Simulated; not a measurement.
# ThSiO4 (I4_1/amd): the host for defect calculations, part 2 of 3

Aim: the runs on the perfect crystal ThSiO4 (I4_1/amd) that a defect calculation needs first.

Plane-wave PAW DFT, PBEsol; relaxation of the host's cell and atoms (the session's first sound run).

So far: The starting structure; Host cell relaxation; Primitive cell on a dense mesh.

## Step 4: Self-consistent run

This step: plane-wave PAW DFT, PBEsol; single point of the defect-free supercell, a test of its k-points.

System of this step: ThSiO4 (I4_1/amd). The cell holds 48 atoms: 8 Th, 8 Si and 32 O. Cell: a = 9.515 Å, b = 9.515 Å, c = 10.083 Å, α = 58.0°, β = 58.0°, γ = 64.0°.

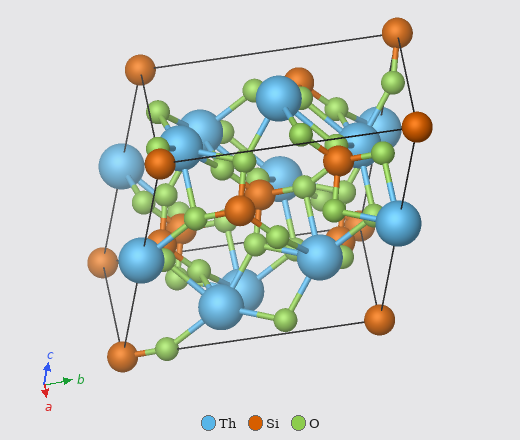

The cell of this step (thorium blue, silicon orange, oxygen green). Bonds to atoms that aren't drawn are left out. Some periodic images of atoms are drawn too.

Input file pristine.sampling/input.yaml:

```yaml
crystal:
  lattice:
    - [0.0, 7.1297548692, 6.301605847]
    - [7.1297548692, 0.0, 6.301605847]
    - [7.1297548692, 7.1297548692, 0.0]
  atoms:
    - { symbol: Th, position: [0.0, 0.0, 0.5] }
    - { symbol: Th, position: [0.25, 0.25, 0.75] }
    - { symbol: Th, position: [0.5, 0.5, 0.0] }
    - { symbol: Th, position: [0.75, 0.75, 0.25] }
    - { symbol: Th, position: [0.125, 0.625, 0.375] }
    - { symbol: Th, position: [0.375, 0.875, 0.625] }
    - { symbol: Th, position: [0.625, 0.125, 0.875] }
    - { symbol: Th, position: [0.875, 0.375, 0.125] }
    - { symbol: Si, position: [0.0, 0.0, 0.0] }
    - { symbol: Si, position: [0.25, 0.25, 0.25] }
    - { symbol: Si, position: [0.5, 0.5, 0.5] }
    - { symbol: Si, position: [0.75, 0.75, 0.75] }
    - { symbol: Si, position: [0.125, 0.625, 0.875] }
    - { symbol: Si, position: [0.375, 0.875, 0.125] }
    - { symbol: Si, position: [0.625, 0.125, 0.375] }
    - { symbol: Si, position: [0.875, 0.375, 0.625] }
    - { symbol: O, position: [0.2448400495, 0.422070437, 0.2551599505] }
    - { symbol: O, position: [0.4948400495, 0.672070437, 0.5051599505] }
    - { symbol: O, position: [0.7448400495, 0.922070437, 0.7551599505] }
    - { symbol: O, position: [0.9948400495, 0.172070437, 0.0051599505] }
    - { symbol: O, position: [0.1198400495, 0.797070437, 0.702929563] }
    - { symbol: O, position: [0.3698400495, 0.047070437, 0.952929563] }
    - { symbol: O, position: [0.6198400495, 0.297070437, 0.202929563] }
    - { symbol: O, position: [0.8698400495, 0.547070437, 0.452929563] }
    - { symbol: O, position: [0.047070437, 0.3698400495, 0.6301599505] }
    - { symbol: O, position: [0.297070437, 0.6198400495, 0.8801599505] }
    - { symbol: O, position: [0.547070437, 0.8698400495, 0.1301599505] }
    - { symbol: O, position: [0.797070437, 0.1198400495, 0.3801599505] }
    - { symbol: O, position: [0.172070437, 0.9948400495, 0.827929563] }
    - { symbol: O, position: [0.422070437, 0.2448400495, 0.077929563] }
    - { symbol: O, position: [0.672070437, 0.4948400495, 0.327929563] }
    - { symbol: O, position: [0.922070437, 0.7448400495, 0.577929563] }
    - { symbol: O, position: [0.077929563, 0.2551599505, 0.2448400495] }
    - { symbol: O, position: [0.327929563, 0.5051599505, 0.4948400495] }
    - { symbol: O, position: [0.577929563, 0.7551599505, 0.7448400495] }
    - { symbol: O, position: [0.827929563, 0.0051599505, 0.9948400495] }
    - { symbol: O, position: [0.202929563, 0.8801599505, 0.297070437] }
    - { symbol: O, position: [0.452929563, 0.1301599505, 0.547070437] }
    - { symbol: O, position: [0.702929563, 0.3801599505, 0.797070437] }
    - { symbol: O, position: [0.952929563, 0.6301599505, 0.047070437] }
    - { symbol: O, position: [0.1301599505, 0.452929563, 0.8698400495] }
    - { symbol: O, position: [0.3801599505, 0.702929563, 0.1198400495] }
    - { symbol: O, position: [0.6301599505, 0.952929563, 0.3698400495] }
    - { symbol: O, position: [0.8801599505, 0.202929563, 0.6198400495] }
    - { symbol: O, position: [0.0051599505, 0.827929563, 0.172070437] }
    - { symbol: O, position: [0.2551599505, 0.077929563, 0.422070437] }
    - { symbol: O, position: [0.5051599505, 0.327929563, 0.672070437] }
    - { symbol: O, position: [0.7551599505, 0.577929563, 0.922070437] }
basis:
  ecutwfc: 420
  xc_grid: 2
hamiltonian:
  xc: pbesol
kpoints:
  mp_grid: { grid: [1, 1, 1], shift: [0.25, 0.25, 0.25] }
scf:
  occupations: { method: fermi_dirac, width: 0.01 }
  max_iter: 80
```

Launch:

```sh
dft run input.yaml --threads 4 --pin off --max-ram 7536MiB --backend cpu --events-out ev --progress --plain --runs-dir out
```

Numbers of over 12 decimals in the logs are rounded to 6 here.

The log of the run:

```text
[...]
Crystal: 48 atoms, lattice volume = 640.664 Å³
Basis set: ecut = 420 eV, 12505 PW (Γ), exchange–correlation on 128×128×144 points (8 copies of the dense FFT grid, shifted against one another)
Bands: 208, of which v1, the nominal top of the filled ones, is band 160 counted from 1 (159 counted from 0)
Symmetry: 16 space group operations
k-points: 1
[...]
SCF iter   1: F=—  HF=-127450.336644 eV  |F-HF|=—  |Δ(HF+E_count)|=         —  Δρ=1.46e-2  dr2=1.17e0  ethr=1.77e-3  ⟨swp⟩=7.0  Hψ=923  notcnv=0
[...]
SCF iter   8: F=-127450.068323 eV  HF=-127450.068323 eV  |F-HF|=2.04e-8  |Δ(HF+E_count)|=   2.43e-7  Δρ=2.32e-6  dr2=3.08e-8  ethr=2.00e-10  ⟨swp⟩=1.0  Hψ=486  notcnv=0
SCF 1 converged in 8 iterations: F = -127450.068323 eV  dr2 = 3.08e-8
[...]
SCF converged after 8 iterations
Free energy (F): -127450.068323 eV
[...]
Internal energy: -127450.068323 eV  (E = F + TS)
E sigma→0 (E₀):  -127450.068323 eV
Fermi energy:    10.116363 eV
[...]
```

It took 4.1 s on 4 threads of Arm Neoverse V1, shared host; peak memory 1 GiB; 15 s of CPU time.

This step gave:

- energy over dense mesh: -8.38e-4 eV/atom

## Step 5: Defect free supercell relaxed from its symmetric sites

This cell, the one that will hold the defects, is built from the relaxed host. Its coarser k-points can move the atoms a little, so it is relaxed from the symmetric sites, as the reference for the test of stability.

This step: plane-wave PAW DFT, PBEsol; relaxation of the defect-free supercell from its symmetric sites.

pristine.symmetric/input.yaml, as its differences from pristine.sampling/input.yaml of step 4:

```diff
@@ -64 +64,12 @@
   max_iter: 80
+output:
+  forces: true
+relax:
+  f_tol: 0.01
+  max_steps: 60
+  escape_saddle: false
+checkpoint:
+  write: "../pristine.symmetric.run"
+  compress: false
+  write_wavefunctions: false
+  write_every: 100000
```

The log of the run:

```text
[...]
Crystal: 48 atoms, lattice volume = 640.664 Å³
Basis set: ecut = 420 eV, 12505 PW (Γ), exchange–correlation on 128×128×144 points (8 copies of the dense FFT grid, shifted against one another)
Bands: 208, of which v1, the nominal top of the filled ones, is band 160 counted from 1 (159 counted from 0)
Symmetry: 16 space group operations
k-points: 1
[...]
SCF iter   1: F=—  HF=-127450.336644 eV  |F-HF|=—  |Δ(HF+E_count)|=         —  Δρ=1.46e-2  dr2=1.17e0  ethr=1.77e-3  ⟨swp⟩=7.0  Hψ=923  notcnv=0
[...]
SCF iter   6: F=-127450.068322 eV  HF=-127450.068322 eV  |F-HF|=1.01e-7  |Δ(HF+E_count)|=   7.02e-6  Δρ=1.79e-5  dr2=2.14e-6  ethr=7.81e-10  ⟨swp⟩=4.0  Hψ=684  notcnv=0
SCF 1 converged in 6 iterations: F = -127450.068322 eV  dr2 = 2.14e-6
[...]
relax step   1: F+E_penalty+E_count = -127450.06832167 eV  Δ(F+E_penalty+E_count) = +0.000e0 eV  max|allowed force component| = 1.306e-2 eV/Å  Δτ_max = 0.0000 Å  (6 SCF iters, dr2 threshold 2.50e-6 eV, accepted)
[...]
relax step   2: F+E_penalty+E_count = -127450.06820369 eV  Δ(F+E_penalty+E_count) = +1.180e-4 eV  max|allowed force component| = 2.131e-2 eV/Å  Δτ_max = 0.0030 Å  (5 SCF iters, rejected (line search))
relax step   3: F+E_penalty+E_count = -127450.06832268 eV  Δ(F+E_penalty+E_count) = -1.006e-6 eV  max|allowed force component| = 1.293e-2 eV/Å  Δτ_max = 0.0000 Å  (5 SCF iters, accepted)
relax step   4: F+E_penalty+E_count = -127450.06820854 eV  Δ(F+E_penalty+E_count) = +1.141e-4 eV  max|allowed force component| = 2.111e-2 eV/Å  Δτ_max = 0.0030 Å  (5 SCF iters, rejected (line search))
SCF iter   1: F=—  HF=-127450.067760 eV  |F-HF|=—  |Δ(HF+E_count)|=         —  Δρ=2.29e-4  dr2=1.70e-4  ethr=5.17e-7  ⟨swp⟩=2.0  Hψ=411  notcnv=0  defer=37
[...]
SCF iter   5: F=-127450.068497 eV  HF=-127450.068497 eV  |F-HF|=5.15e-9  |Δ(HF+E_count)|=   1.10e-7  Δρ=1.40e-6  dr2=1.22e-8  ethr=3.13e-11  ⟨swp⟩=4.0  Hψ=678  notcnv=0
SCF 5 converged in 5 iterations: F = -127450.068497 eV  dr2 = 1.22e-8
relax step   5: F+E_penalty+E_count = -127450.06849711 eV  Δ(F+E_penalty+E_count) = -1.744e-4 eV  max|allowed force component| = 4.107e-3 eV/Å  Δτ_max = 0.0015 Å  (5 SCF iters, accepted)
SCF converged after 5 iterations
Free energy (F): -127450.068497 eV
[...]
Internal energy: -127450.068497 eV  (E = F + TS)
E sigma→0 (E₀):  -127450.068497 eV
Fermi energy:    10.116210 eV
[...]
--- Forces (eV/Å), atoms counted from 1 ---
  atom   1  Th     0.00125189    -0.00125189     0.00000000
  atom   2  Th     0.00125189    -0.00125189    -0.00000000
  atom   3  Th     0.00125189    -0.00125189    -0.00000000
  atom   4  Th     0.00125189    -0.00125189    -0.00000000
  atom   5  Th    -0.00125189     0.00125189    -0.00000000
  atom   6  Th    -0.00125189     0.00125189    -0.00000000
  atom   7  Th    -0.00125189     0.00125189    -0.00000000
  atom   8  Th    -0.00125189     0.00125189     0.00000000
  atom   9  Si    -0.00124429     0.00124429    -0.00000000
  atom  10  Si    -0.00124429     0.00124429    -0.00000000
  atom  11  Si    -0.00124429     0.00124429     0.00000000
  atom  12  Si    -0.00124429     0.00124429    -0.00000000
  atom  13  Si     0.00124429    -0.00124429    -0.00000000
  atom  14  Si     0.00124429    -0.00124429     0.00000000
  atom  15  Si     0.00124429    -0.00124429     0.00000000
  atom  16  Si     0.00124429    -0.00124429    -0.00000000
  atom  17  O     -0.00410725     0.00169840    -0.00043324
  atom  18  O     -0.00410725     0.00169840    -0.00043324
  atom  19  O     -0.00410725     0.00169840    -0.00043324
  atom  20  O     -0.00410725     0.00169840    -0.00043324
  atom  21  O     -0.00267395     0.00355951    -0.00061320
  atom  22  O     -0.00267395     0.00355951    -0.00061320
  atom  23  O     -0.00267395     0.00355951    -0.00061320
  atom  24  O     -0.00267395     0.00355951    -0.00061320
  atom  25  O      0.00169840    -0.00410725    -0.00043324
  atom  26  O      0.00169840    -0.00410725    -0.00043324
  atom  27  O      0.00169840    -0.00410725    -0.00043324
  atom  28  O      0.00169840    -0.00410725    -0.00043324
  atom  29  O      0.00355951    -0.00267395    -0.00061320
  atom  30  O      0.00355951    -0.00267395    -0.00061320
  atom  31  O      0.00355951    -0.00267395    -0.00061320
  atom  32  O      0.00355951    -0.00267395    -0.00061320
  atom  33  O     -0.00169840     0.00410725     0.00043324
  atom  34  O     -0.00169840     0.00410725     0.00043324
  atom  35  O     -0.00169840     0.00410725     0.00043324
  atom  36  O     -0.00169840     0.00410725     0.00043324
  atom  37  O     -0.00355951     0.00267395     0.00061320
  atom  38  O     -0.00355951     0.00267395     0.00061320
  atom  39  O     -0.00355951     0.00267395     0.00061320
  atom  40  O     -0.00355951     0.00267395     0.00061320
  atom  41  O      0.00410725    -0.00169840     0.00043324
  atom  42  O      0.00410725    -0.00169840     0.00043324
  atom  43  O      0.00410725    -0.00169840     0.00043324
  atom  44  O      0.00410725    -0.00169840     0.00043324
  atom  45  O      0.00267395    -0.00355951     0.00061320
  atom  46  O      0.00267395    -0.00355951     0.00061320
  atom  47  O      0.00267395    -0.00355951     0.00061320
  atom  48  O      0.00267395    -0.00355951     0.00061320
  max |Σ_I F_I| component: 2.60e-18 eV/Å
--- Relaxed structure (5 steps of the walk, 3 accepted, 0 SCFs on fresh bases) ---
  F+E_penalty+E_count = -127450.06849711 eV   max|allowed force component| = 4.107e-3 eV/Å
  atoms:
    - { symbol: Th, position: [9.811192570141625e-5, -9.811192570141625e-5, 0.5] }
    - { symbol: Th, position: [0.250098, 0.249902, 0.75] }
    - { symbol: Th, position: [0.500098, 0.499902, 0.0] }
    - { symbol: Th, position: [0.750098, 0.749902, 0.25] }
    - { symbol: Th, position: [0.124902, 0.625098, 0.375] }
    - { symbol: Th, position: [0.374902, 0.875098, 0.625] }
    - { symbol: Th, position: [0.624902, 0.125098, 0.875] }
    - { symbol: Th, position: [0.874902, 0.375098, 0.125] }
    - { symbol: Si, position: [-8.188592836879818e-5, 8.188592836879818e-5, 0] }
    - { symbol: Si, position: [0.249918, 0.250082, 0.25] }
    - { symbol: Si, position: [0.499918, 0.500082, 0.5] }
    - { symbol: Si, position: [0.749918, 0.750082, 0.75] }
    - { symbol: Si, position: [0.125082, 0.624918, 0.875] }
    - { symbol: Si, position: [0.375082, 0.874918, 0.125] }
    - { symbol: Si, position: [0.625082, 0.124918, 0.375] }
    - { symbol: Si, position: [0.875082, 0.374918, 0.625] }
    - { symbol: O, position: [0.244795, 0.422158, 0.255096] }
    - { symbol: O, position: [0.494795, 0.672158, 0.505096] }
    - { symbol: O, position: [0.744795, 0.922158, 0.755096] }
    - { symbol: O, position: [0.994795, 0.172158, 0.005096] }
    - { symbol: O, position: [0.119965, 0.796922, 0.702895] }
    - { symbol: O, position: [0.369965, 0.046922, 0.952895] }
    - { symbol: O, position: [0.619965, 0.296922, 0.202895] }
    - { symbol: O, position: [0.869965, 0.546922, 0.452895] }
    - { symbol: O, position: [0.047158, 0.369795, 0.630096] }
    - { symbol: O, position: [0.297158, 0.619795, 0.880096] }
    - { symbol: O, position: [0.547158, 0.869795, 0.130096] }
    - { symbol: O, position: [0.797158, 0.119795, 0.380096] }
    - { symbol: O, position: [0.171922, 0.994965, 0.827895] }
    - { symbol: O, position: [0.421922, 0.244965, 0.077895] }
    - { symbol: O, position: [0.671922, 0.494965, 0.327895] }
    - { symbol: O, position: [0.921922, 0.744965, 0.577895] }
    - { symbol: O, position: [0.077842, 0.255205, 0.244904] }
    - { symbol: O, position: [0.327842, 0.505205, 0.494904] }
    - { symbol: O, position: [0.577842, 0.755205, 0.744904] }
    - { symbol: O, position: [0.827842, 0.005205, 0.994904] }
    - { symbol: O, position: [0.203078, 0.880035, 0.297105] }
    - { symbol: O, position: [0.453078, 0.130035, 0.547105] }
    - { symbol: O, position: [0.703078, 0.380035, 0.797105] }
    - { symbol: O, position: [0.953078, 0.630035, 0.047105] }
    - { symbol: O, position: [0.130205, 0.452842, 0.869904] }
    - { symbol: O, position: [0.380205, 0.702842, 0.119904] }
    - { symbol: O, position: [0.630205, 0.952842, 0.369904] }
    - { symbol: O, position: [0.880205, 0.202842, 0.619904] }
    - { symbol: O, position: [0.005035, 0.828078, 0.172105] }
    - { symbol: O, position: [0.255035, 0.078078, 0.422105] }
    - { symbol: O, position: [0.505035, 0.328078, 0.672105] }
    - { symbol: O, position: [0.755035, 0.578078, 0.922105] }
```

It took 15 s on 4 threads; peak memory 1 GiB; 56 s of CPU time.

Hardly anything moved in the relaxation; the energy changed by under 0.2 meV an atom.

[end of part 2 of 3]

[Logs are printed without paths, hosts, clocks, repeated set-up lines and the standing remarks that a program may print on its own settings, such as how far it seeks lower states.]

[Hosts, paths, dates, database ids (printed as entryN), source tags and the programs' standing remarks are cut or masked in the printed files.]

[Runs of the host that timed out are not shown.]

[For some hosts the program warned that the k-mesh of the response run may be too coarse for force constants and the static dielectric constant; such warnings are not always shown.]
